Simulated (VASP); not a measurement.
# Co3O4: structure and properties in VASP, part 5 of 7

What structure and properties does r2SCAN give Co3O4, and how near are they to the measured ones? Left out of this account: 1 further run (core levels: core levels are not valid at this level). The start is a cell from a database of measured crystal structures.

VASP 6.6.1; r2SCAN, spin-polarised from a ferromagnetic start; plane waves and PAW (Co, O).

Still holding for the runs below: The magnetic state follows from one typed start and may not be the lowest. Experiment finds antiferromagnetic order in this phase (below 30 K, arxiv:0811.1386), so this ferromagnetic run describes another state.

So far, gap on the k-mesh (eV): step 2 (relaxing cell and atoms (r2SCAN)) 1.13; step 3 (second relaxation) 1.13. The relaxed cell has a = 8.049 Å (conventional setting).

## 5. Band structure (r2SCAN)

Levels along the symmetry lines show where the bands peak and cross; KPOINTS_OPT computes them in the converged potential.

Input file INCAR:

```
SYSTEM = Co3O4
PREC = Accurate
ENCUT = 520
EDIFF = 1E-06
NELM = 100
ISMEAR = 0
SIGMA = 0.05
LREAL = .FALSE.
ALGO = Normal
METAGGA = R2SCAN
LASPH = .TRUE.
NBANDS = 94
ISPIN = 2
MAGMOM = 2.553 2.553 0.064 0.064 0.064 0.064 0.057 0.057 0.057 0.057 0.057 0.057 0.057 0.057
LMAXMIX = 4
LORBIT = 11
LWAVE = .FALSE.
LCHARG = .FALSE.
KPAR = 8
```

Input file POSCAR:

```
Co3O4
1.0
    0.0000000000      4.0242592906      4.0242592906
    4.0242592906      0.0000000000      4.0242592906
    4.0242592906      4.0242592906      0.0000000000
Co O
6 8
Direct
    0.7500000000      0.7500000000      0.7500000000
    0.5000000000      0.5000000000      0.5000000000
    0.1250000000      0.1250000000      0.1250000000
    0.6250000000      0.1250000000      0.1250000000
    0.1250000000      0.1250000000      0.6250000000
    0.1250000000      0.6250000000      0.1250000000
    0.8880465386      0.8880465386      0.8880465386
    0.9141396159      0.3619534614      0.3619534614
    0.8880465386      0.8880465386      0.3358603841
    0.3619534614      0.9141396159      0.3619534614
    0.3358603841      0.8880465386      0.8880465386
    0.3619534614      0.3619534614      0.3619534614
    0.8880465386      0.3358603841      0.8880465386
    0.3619534614      0.3619534614      0.9141396159
```

Input file KPOINTS:

```
Automatic mesh
0
Gamma
4 4 4
0 0 0
```

Input file KPOINTS_OPT:

```
Line mode
12
Line-mode
Reciprocal
  0.00000000   0.00000000   0.00000000 GAMMA
  0.50000000   0.00000000   0.50000000 X

  0.50000000   0.00000000   0.50000000 X
  0.50000000   0.25000000   0.75000000 W

  0.50000000   0.25000000   0.75000000 W
  0.37500000   0.37500000   0.75000000 K

  0.37500000   0.37500000   0.75000000 K
  0.00000000   0.00000000   0.00000000 GAMMA

  0.00000000   0.00000000   0.00000000 GAMMA
  0.50000000   0.50000000   0.50000000 L

  0.50000000   0.50000000   0.50000000 L
  0.62500000   0.25000000   0.62500000 U

  0.62500000   0.25000000   0.62500000 U
  0.50000000   0.25000000   0.75000000 W

  0.50000000   0.25000000   0.75000000 W
  0.50000000   0.50000000   0.50000000 L

  0.50000000   0.50000000   0.50000000 L
  0.37500000   0.37500000   0.75000000 K

  0.62500000   0.25000000   0.62500000 U
  0.50000000   0.00000000   0.50000000 X
```

Potentials, in the order of the species: Co and O (PBE family, release 64).

Command:

```sh
$ mpirun -np 8 vasp_std
```

Output:

```text
[... set-up lines as in an earlier step ...]
 entering main loop
       N       E                     dE             d eps       ncg     rms          rms(c)
DAV:   1     0.114370745669E+04    0.11437E+04   -0.42110E+04  3008   0.138E+03
DAV:   2     0.179678694616E+02   -0.11257E+04   -0.97642E+03  3008   0.382E+02
DAV:   3    -0.182627733193E+03   -0.20060E+03   -0.17978E+03  3224   0.169E+02
DAV:   4    -0.193734972405E+03   -0.11107E+02   -0.10856E+02  3470   0.430E+01
DAV:   5    -0.193920571164E+03   -0.18560E+00   -0.18547E+00  3740   0.534E+00    0.540E+01
DAV:   6    -0.174222632176E+03    0.19698E+02   -0.10680E+02  4282   0.120E+02    0.894E+01
DAV:   7    -0.150592002058E+03    0.23631E+02   -0.58236E+01  3718   0.104E+02    0.451E+01
DAV:   8    -0.148255038062E+03    0.23370E+01   -0.20269E+01  3992   0.733E+01    0.397E+01
DAV:   9    -0.144434833004E+03    0.38202E+01   -0.95936E+00  3982   0.476E+01    0.187E+01
DAV:  10    -0.145257893865E+03   -0.82306E+00   -0.21536E+00  3846   0.141E+01    0.628E+00
DAV:  11    -0.145841510840E+03   -0.58362E+00   -0.38533E-01  4330   0.627E+00    0.442E+00
DAV:  12    -0.146028412112E+03   -0.18690E+00   -0.15866E-01  3930   0.231E+00    0.367E+00
DAV:  13    -0.146281570875E+03   -0.25316E+00   -0.62544E-02  4358   0.392E+00    0.188E+00
DAV:  14    -0.146309109241E+03   -0.27538E-01   -0.47388E-02  4288   0.158E+00    0.563E-01
DAV:  15    -0.146313300283E+03   -0.41910E-02   -0.10246E-02  3424   0.525E-01    0.234E-01
DAV:  16    -0.146313017495E+03    0.28279E-03   -0.78514E-04  4046   0.196E-01    0.205E-01
DAV:  17    -0.146313699730E+03   -0.68223E-03   -0.43056E-04  3734   0.300E-01    0.612E-02
DAV:  18    -0.146313727521E+03   -0.27791E-04   -0.93060E-05  3620   0.525E-02    0.343E-02
DAV:  19    -0.146313739459E+03   -0.11938E-04   -0.13620E-05  3976   0.276E-02    0.159E-02
DAV:  20    -0.146313740943E+03   -0.14833E-05   -0.51908E-06  2922   0.192E-02    0.756E-03
DAV:  21    -0.146313741818E+03   -0.87575E-06   -0.11529E-06  1924   0.710E-03
   1 F= -.14631374E+03 E0= -.14631374E+03  d E =-.891114E-11  mag=     5.9996
 Start KPOINTS_OPT (optional k-point list driver)
k-point batch [1-8\120]
       N       E                     dE             ncg
DAV:   1     0.103616933690E+05    0.41971E+04     3008
DAV:   2     0.200335935708E+04   -0.83583E+04     3016
DAV:   3     0.519941650960E+03   -0.14834E+04     3200
DAV:   4     0.437834611338E+03   -0.82107E+02     3464
DAV:   5     0.436376770674E+03   -0.14578E+01     4416
DAV:   6     0.436348225963E+03   -0.28545E-01     4248
DAV:   7     0.436347385975E+03   -0.83999E-03     4450
DAV:   8     0.436347365824E+03   -0.20151E-04     4064
DAV:   9     0.436347365287E+03   -0.53752E-06     2866
[...]
k-point batch [113-120\120]
       N       E                     dE             ncg
DAV:   1     0.102681383549E+05   -0.10872E+05     3008
DAV:   2     0.199632968826E+04   -0.82718E+04     3008
DAV:   3     0.514550045490E+03   -0.14818E+04     3238
DAV:   4     0.430578391594E+03   -0.83972E+02     3536
DAV:   5     0.429127349501E+03   -0.14510E+01     4184
DAV:   6     0.429097413966E+03   -0.29936E-01     4202
DAV:   7     0.429096622648E+03   -0.79132E-03     4272
DAV:   8     0.429096602751E+03   -0.19897E-04     3892
DAV:   9     0.429096602201E+03   -0.55015E-06     2640
```

Elapsed: 7.9 min, on 8 MPI ranks of Intel Xeon 6975P-C (Granite Rapids), shared host; peak memory 4.2 GiB.

From OUTCAR (step 5):

```text
   k-points           NKPTS =      8   k-points in BZ     NKDIM =      8   number of bands    NBANDS=     94

   NELECT =     102.0000    total number of electrons

 E-fermi :   6.7781

 spin component 1
 k-point     1 :       0.0000    0.0000    0.0000
  band No.  band energies     occupation
    ...
     50       5.7196      1.00000
     51       5.7196      1.00000
     52       5.8537      1.00000
     53       5.8537      1.00000
     54       5.8537      1.00000
     55       8.8790      0.00000
     56       8.8791      0.00000
     57       8.8791      0.00000
     58       9.0162      0.00000
     59       9.0162      0.00000
    ...

 k-point     2 :       0.2500    0.0000    0.0000
  band No.  band energies     occupation
    ...
     50       5.7648      1.00000
     51       5.8577      1.00000
     52       5.9891      1.00000
     53       5.9891      1.00000
     54       6.1238      1.00000
     55       8.6706      0.00000
     56       8.7644      0.00000
     57       8.7644      0.00000
     58       8.8360      0.00000
     59       8.8360      0.00000
    ...

  Total        0.0434794      0.0434794      0.0434794      0.0000000      0.0000000      0.0000000
  in kB        0.5344487      0.5344487      0.5344487      0.0000000      0.0000000      0.0000000
  external PRESSURE =       0.5344487 kB  Pullay stress =       0.0000000 kB

 POSITION                                       TOTAL-FORCE (eV/Angst)
 -----------------------------------------------------------------------------------
      6.03639      6.03639      6.03639         0.000000      0.000000      0.000000
      4.02426      4.02426      4.02426         0.000000      0.000000      0.000000
      1.00606      1.00606      1.00606         0.000000      0.000000      0.000000
      1.00606      3.01819      3.01819         0.000000      0.000000      0.000000
      3.01819      3.01819      1.00606         0.000000      0.000000      0.000000
      3.01819      1.00606      3.01819         0.000000      0.000000      0.000000
      7.14746      7.14746      7.14746         0.001743      0.001743      0.001743
      2.91319      5.13533      5.13533        -0.001743      0.001743      0.001743
      4.92532      4.92532      7.14746        -0.001743     -0.001743      0.001743
      5.13533      2.91319      5.13533         0.001743     -0.001743      0.001743
      7.14746      4.92532      4.92532         0.001743     -0.001743     -0.001743
      2.91319      2.91319      2.91319        -0.001743     -0.001743     -0.001743
      4.92532      7.14746      4.92532        -0.001743      0.001743     -0.001743
      5.13533      5.13533      2.91319         0.001743      0.001743     -0.001743
 -----------------------------------------------------------------------------------
    total drift:                                0.000000      0.000000      0.000000

  FREE ENERGIE OF THE ION-ELECTRON SYSTEM (eV)
  ---------------------------------------------------
  free  energy   TOTEN  =      -146.3137418184 eV

  energy  without entropy=     -146.3137418184  energy(sigma->0) =     -146.31374182

 magnetization (x)
# of ion       s       p       d       tot
------------------------------------------
    1        0.020   0.067   2.466   2.553
    2        0.020   0.067   2.466   2.553
    3        0.004   0.006   0.054   0.064
    4        0.004   0.006   0.054   0.064
    5        0.004   0.006   0.054   0.064
    6        0.004   0.006   0.054   0.064
    7        0.006   0.051   0.000   0.057
    8        0.006   0.051   0.000   0.057
    9        0.006   0.051   0.000   0.057
   10        0.006   0.051   0.000   0.057
   11        0.006   0.051   0.000   0.057
   12        0.006   0.051   0.000   0.057
   13        0.006   0.051   0.000   0.057
   14        0.006   0.051   0.000   0.057
--------------------------------------------------
tot          0.104   0.564   5.149   5.817

[... 8 parts as in an earlier step ...]

[... 13 further parts left out ...]
```

Numbers from this step:

* SCF cycles: 21
* bands: 94
* Fermi energy: 6.778 eV
* pressure: 0.05344 GPa
* least gap on mesh and path: 1.089 eV
* least direct gap on mesh and path: 1.098 eV
* valence top at k: 0.4091, 0, 0.4091
* conduction bottom at k: 0.4545, 0, 0.4545
* least direct gap at k: 0.4545, 0, 0.4545

Spin up. Electronic bands along the path, in eV, zero at the valence-band top; v1 is the highest filled band, c1 the lowest empty one:

| point | v4 | v3 | v2 | v1 | c1 | c2 | c3 | c4 |
| --- | --- | --- | --- | --- | --- | --- | --- | --- |
| Γ | -0.84 | -0.71 | -0.71 | -0.71 | 2.32 | 2.32 | 2.32 | 2.45 |
| X | -0.33 | -0.33 | -0.24 | -0.24 | 1.40 | 1.40 | 1.74 | 1.74 |
| W | -0.36 | -0.36 | -0.27 | -0.27 | 1.72 | 1.72 | 1.81 | 1.81 |
| K | -0.45 | -0.36 | -0.35 | -0.21 | 1.61 | 1.67 | 1.84 | 1.86 |
| Γ | -0.84 | -0.71 | -0.71 | -0.71 | 2.32 | 2.32 | 2.32 | 2.45 |
| L | -0.62 | -0.52 | -0.52 | -0.36 | 1.90 | 2.07 | 2.07 | 2.08 |
| U | -0.45 | -0.36 | -0.35 | -0.21 | 1.61 | 1.67 | 1.84 | 1.86 |
| W | -0.36 | -0.36 | -0.27 | -0.27 | 1.72 | 1.72 | 1.81 | 1.81 |
| L | -0.62 | -0.52 | -0.52 | -0.36 | 1.90 | 2.07 | 2.07 | 2.08 |
| K | -0.45 | -0.36 | -0.35 | -0.21 | 1.61 | 1.67 | 1.84 | 1.86 |
| jump to U | -0.45 | -0.36 | -0.35 | -0.21 | 1.61 | 1.67 | 1.84 | 1.86 |
| X | -0.33 | -0.33 | -0.24 | -0.24 | 1.40 | 1.40 | 1.74 | 1.74 |

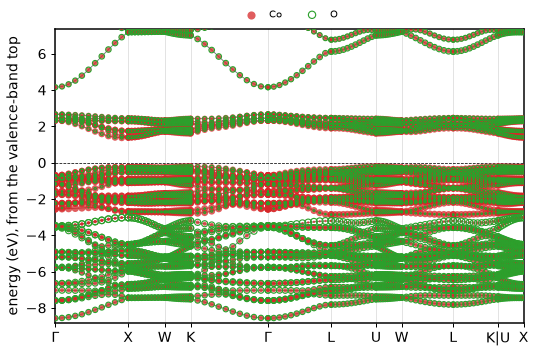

Electronic bands along the path; dots are coloured as in the legend, and their area grows with the weight.

Spin down. Electronic bands along the path, in eV, zero at the valence-band top; v1 is the highest filled band, c1 the lowest empty one:

| point | v4 | v3 | v2 | v1 | c1 | c2 | c3 | c4 |
| --- | --- | --- | --- | --- | --- | --- | --- | --- |
| Γ | -0.58 | -0.57 | -0.27 | -0.27 | 1.30 | 1.30 | 1.30 | 2.59 |
| X | -0.28 | -0.28 | -0.07 | -0.07 | 1.12 | 1.12 | 1.34 | 1.34 |
| W | -0.20 | -0.20 | -0.10 | -0.10 | 1.31 | 1.31 | 1.48 | 1.48 |
| K | -0.36 | -0.11 | -0.11 | -0.07 | 1.23 | 1.35 | 1.48 | 1.58 |
| Γ | -0.58 | -0.57 | -0.27 | -0.27 | 1.30 | 1.30 | 1.30 | 2.59 |
| L | -0.36 | -0.35 | -0.08 | -0.07 | 1.68 | 1.68 | 1.79 | 1.79 |
| U | -0.36 | -0.11 | -0.10 | -0.07 | 1.23 | 1.35 | 1.48 | 1.58 |
| W | -0.20 | -0.20 | -0.10 | -0.10 | 1.31 | 1.31 | 1.48 | 1.48 |
| L | -0.36 | -0.35 | -0.08 | -0.07 | 1.68 | 1.68 | 1.79 | 1.79 |
| K | -0.36 | -0.11 | -0.11 | -0.07 | 1.23 | 1.35 | 1.48 | 1.58 |
| jump to U | -0.36 | -0.11 | -0.10 | -0.07 | 1.23 | 1.35 | 1.48 | 1.58 |
| X | -0.28 | -0.28 | -0.07 | -0.07 | 1.12 | 1.12 | 1.34 | 1.34 |

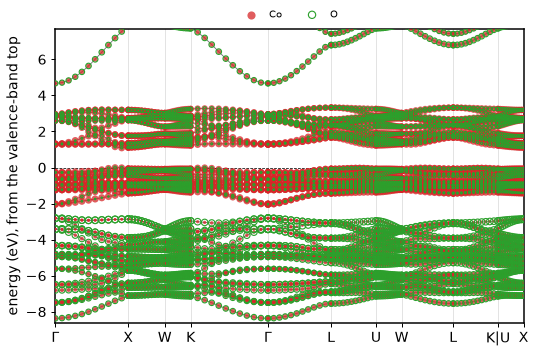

Electronic bands along the path; dots are coloured as in the legend, and their area grows with the weight.

The path lowers the gap by 0.04 eV against the mesh alone, so a band edge lies off the mesh.

Spin up: The path shows an indirect gap of 1.58 eV (valence top at K, conduction bottom between Γ and X). The least direct gap is 1.61 eV. Spin down: On this path the gap is nearly direct (within 0.01 eV), 1.09 eV, with the valence top between Γ and X and the conduction bottom between Γ and X.

## 6. Density of states (r2SCAN)

Here the states are counted by energy and projected on the atoms. The mesh is finer than in the run before.

INCAR, as its differences from that of step 5:

```diff
@@ -5,3 +5,3 @@
 NELM = 100
-ISMEAR = 0
+ISMEAR = -5
 SIGMA = 0.05
@@ -19 +19,2 @@
 KPAR = 8
+NEDOS = 2001
```

POSCAR is that of step 5.

Input file KPOINTS:

```
Automatic mesh
0
Gamma
6 6 6
0 0 0
```

Command:

```sh
$ mpirun -np 8 vasp_std
```

Output:

```text
[... set-up lines as in an earlier step ...]
 entering main loop
       N       E                     dE             d eps       ncg     rms          rms(c)
DAV:   1     0.114058072989E+04    0.11406E+04   -0.42204E+04  6016   0.137E+03
DAV:   2     0.180387149030E+02   -0.11225E+04   -0.97465E+03  6016   0.381E+02
DAV:   3    -0.182516695003E+03   -0.20056E+03   -0.17948E+03  6412   0.169E+02
DAV:   4    -0.193721786485E+03   -0.11205E+02   -0.10952E+02  6928   0.432E+01
DAV:   5    -0.193909756243E+03   -0.18797E+00   -0.18772E+00  7482   0.538E+00    0.539E+01
DAV:   6    -0.174074582005E+03    0.19835E+02   -0.98471E+01  8570   0.120E+02    0.893E+01
DAV:   7    -0.150647755667E+03    0.23427E+02   -0.58356E+01  7468   0.105E+02    0.451E+01
DAV:   8    -0.148086767583E+03    0.25610E+01   -0.20343E+01  8018   0.742E+01    0.394E+01
DAV:   9    -0.144515088971E+03    0.35717E+01   -0.99207E+00  7900   0.482E+01    0.187E+01
DAV:  10    -0.145252423656E+03   -0.73733E+00   -0.19111E+00  7716   0.145E+01    0.601E+00
DAV:  11    -0.145844181341E+03   -0.59176E+00   -0.39622E-01  8658   0.617E+00    0.443E+00
DAV:  12    -0.146043331917E+03   -0.19915E+00   -0.15367E-01  7876   0.242E+00    0.360E+00
DAV:  13    -0.146275354437E+03   -0.23202E+00   -0.52447E-02  8784   0.345E+00    0.189E+00
DAV:  14    -0.146309982945E+03   -0.34629E-01   -0.46437E-02  8828   0.168E+00    0.515E-01
DAV:  15    -0.146313410107E+03   -0.34272E-02   -0.13186E-02  6578   0.709E-01    0.303E-01
DAV:  16    -0.146312977012E+03    0.43310E-03   -0.10915E-03  8036   0.378E-01    0.253E-01
DAV:  17    -0.146313842080E+03   -0.86507E-03   -0.41569E-04  7432   0.311E-01    0.655E-02
DAV:  18    -0.146313881927E+03   -0.39847E-04   -0.11229E-04  8690   0.703E-02    0.363E-02
DAV:  19    -0.146313891599E+03   -0.96713E-05   -0.34009E-05  7172   0.523E-02    0.173E-02
DAV:  20    -0.146313892124E+03   -0.52585E-06   -0.71512E-06  7246   0.166E-02
   1 F= -.14631389E+03 E0= -.14631389E+03  d E =0.000000E+00  mag=     5.9997
```

It took 2.8 min on 8 MPI ranks; peak memory 4.1 GiB; 22 min of CPU time.

From OUTCAR (step 6):

```text
   k-points           NKPTS =     16   k-points in BZ     NKDIM =     16   number of bands    NBANDS=     94

   NELECT =     102.0000    total number of electrons

 E-fermi :   6.5638

 spin component 1
 k-point     1 :       0.0000    0.0000    0.0000
  band No.  band energies     occupation
    ...
     50       5.7189      1.00000
     51       5.7189      1.00000
     52       5.8536      1.00000
     53       5.8536      1.00000
     54       5.8537      1.00000
     55       8.8792      0.00000
     56       8.8793      0.00000
     57       8.8793      0.00000
     58       9.0164      0.00000
     59       9.0164      0.00000
    ...

 k-point     2 :       0.1667    0.0000    0.0000
  band No.  band energies     occupation
    ...
     50       5.7386      1.00000
     51       5.8002      1.00000
     52       5.9276      1.00000
     53       5.9277      1.00000
     54       6.0444      1.00000
     55       8.7745      0.00000
     56       8.8242      0.00000
     57       8.8242      0.00000
     58       8.9326      0.00000
     59       8.9326      0.00000
    ...

  Total        0.0726694      0.0726694      0.0726694      0.0000000      0.0000000      0.0000000
  in kB        0.8932523      0.8932523      0.8932523      0.0000000      0.0000000      0.0000000
  external PRESSURE =       0.8932523 kB  Pullay stress =       0.0000000 kB

 POSITION                                       TOTAL-FORCE (eV/Angst)
 -----------------------------------------------------------------------------------
      6.03639      6.03639      6.03639        -0.000000     -0.000000     -0.000000
      4.02426      4.02426      4.02426        -0.000000     -0.000000     -0.000000
      1.00606      1.00606      1.00606        -0.000000     -0.000000     -0.000000
      1.00606      3.01819      3.01819        -0.000000     -0.000000     -0.000000
      3.01819      3.01819      1.00606        -0.000000     -0.000000     -0.000000
      3.01819      1.00606      3.01819        -0.000000     -0.000000     -0.000000
      7.14746      7.14746      7.14746         0.001421      0.001421      0.001421
      2.91319      5.13533      5.13533        -0.001421      0.001421      0.001421
      4.92532      4.92532      7.14746        -0.001421     -0.001421      0.001421
      5.13533      2.91319      5.13533         0.001421     -0.001421      0.001421
      7.14746      4.92532      4.92532         0.001421     -0.001421     -0.001421
      2.91319      2.91319      2.91319        -0.001421     -0.001421     -0.001421
      4.92532      7.14746      4.92532        -0.001421      0.001421     -0.001421
      5.13533      5.13533      2.91319         0.001421      0.001421     -0.001421
 -----------------------------------------------------------------------------------
    total drift:                                0.000000      0.000000      0.000000

  FREE ENERGIE OF THE ION-ELECTRON SYSTEM (eV)
  ---------------------------------------------------
  free  energy   TOTEN  =      -146.3138921244 eV

  energy  without entropy=     -146.3138921244  energy(sigma->0) =     -146.31389212

[... 9 parts as in an earlier step ...]

[... 13 further parts left out ...]
```

Numbers from this step:

- SCF cycles: 20
- irreducible k-points: 16
- free energy (TOTEN): -146.3139 eV
- Fermi energy: 6.564 eV
- pressure: 0.08933 GPa
- valence top at k: 0.5, 0.3333, 0
- conduction bottom at k: 0.5, 0.5, 0
- least direct gap at k: 0.5, 0.5, 0
- gap on the k-mesh: 1.124 eV

The density of states has structure finer than the step of the table below, so its rows give means over 1 eV, whole bins alone (the curve runs from -12.0 to 2.35 eV). Peaks (eV: height): total up -5.1: 15.1, -2.1: 20.3, -0.9: 18.8, -0.6: 13.4; total down -5.0: 15.7, -1.1: 20.7, -0.9: 25.1, -0.3: 12.8; Co d up -2.1: 16.8, -1.9: 11.2, -0.9: 16.1, -0.6: 10.2; Co d down -1.1: 18.4, -0.9: 22.3, -0.6: 9.34, -0.3: 11.2; O p up -7.3: 3.72, -6.3: 3.70, -5.7: 4.50, -5.1: 7.35.

States under -12.0 eV and over 2.4 eV are left out. Density of states against energy, zero at the valence-band top; means over each step; 7 of 11 lines; values in states/eV/cell:

| energy (eV) | total up | total down | Co d up | Co d down | O p up | O p down | Co p up |
| --- | --- | --- | --- | --- | --- | --- | --- |
| -10 | 0 | 0 | 0 | 0 | 0 | 0 | 0 |
| -9 | 0.00323 | 0 | 5.7e-4 | 0 | 0.00136 | 0 | 8.7e-6 |
| -8 | 0.997 | 0.521 | 0.218 | 0.0990 | 0.435 | 0.227 | 0.0492 |
| -7 | 4.82 | 4.28 | 0.889 | 0.656 | 2.19 | 2.00 | 0.242 |
| -6 | 6.11 | 4.54 | 1.99 | 1.04 | 2.71 | 2.15 | 0.281 |
| -5 | 7.08 | 7.76 | 2.15 | 2.03 | 3.45 | 4.08 | 0.298 |
| -4 | 3.66 | 4.07 | 0.819 | 0.696 | 1.97 | 2.35 | 0.190 |
| -3 | 2.36 | 2.77 | 1.06 | 0.313 | 0.885 | 1.80 | 0.112 |
| -2 | 8.71 | 0.497 | 7.17 | 0.418 | 0.840 | 0.0373 | 0.150 |
| -1 | 9.36 | 11.3 | 7.59 | 9.98 | 1.13 | 0.726 | 0.161 |
| 0 | 2.79 | 4.18 | 1.97 | 3.52 | 0.564 | 0.401 | 0.0738 |
| 1 | 0.0444 | 1.89 | 0.0324 | 1.51 | 0.00446 | 0.115 | 4.9e-4 |

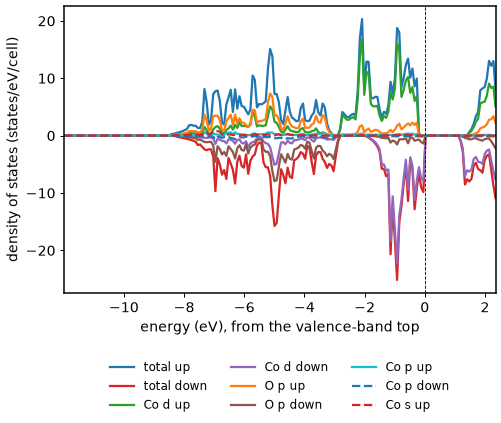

Density of states, plotted against energy. Down spins are drawn negative.

The gap on this mesh is 1.12 eV. In the top eV of the valence band the largest shares in the PAW spheres are Co d 83 % and O p 11 %; in the lowest eV of the conduction band, Co d 75 % and O p 12 %. The rest lies in smaller channels or between the spheres.

(Continued in part 6 of 7.)

[Lines on the potential files, build, host, timing and source positions are cut from VASP's logs without a mark.]

[Logs are printed without paths, hosts, clocks, repeated set-up lines and the standing remarks that a program may print on its own settings, such as how far it seeks lower states.]

[Hosts, paths, dates, database ids (printed as entryN), source tags and the programs' standing remarks are cut or masked in the printed files.]

[A measured line is paired with the nearest computed mode of its activity, which favours agreement.]

[In band tables of VASP the shares of atoms and orbitals are scaled to a sum of 1 inside the atoms' spheres.]
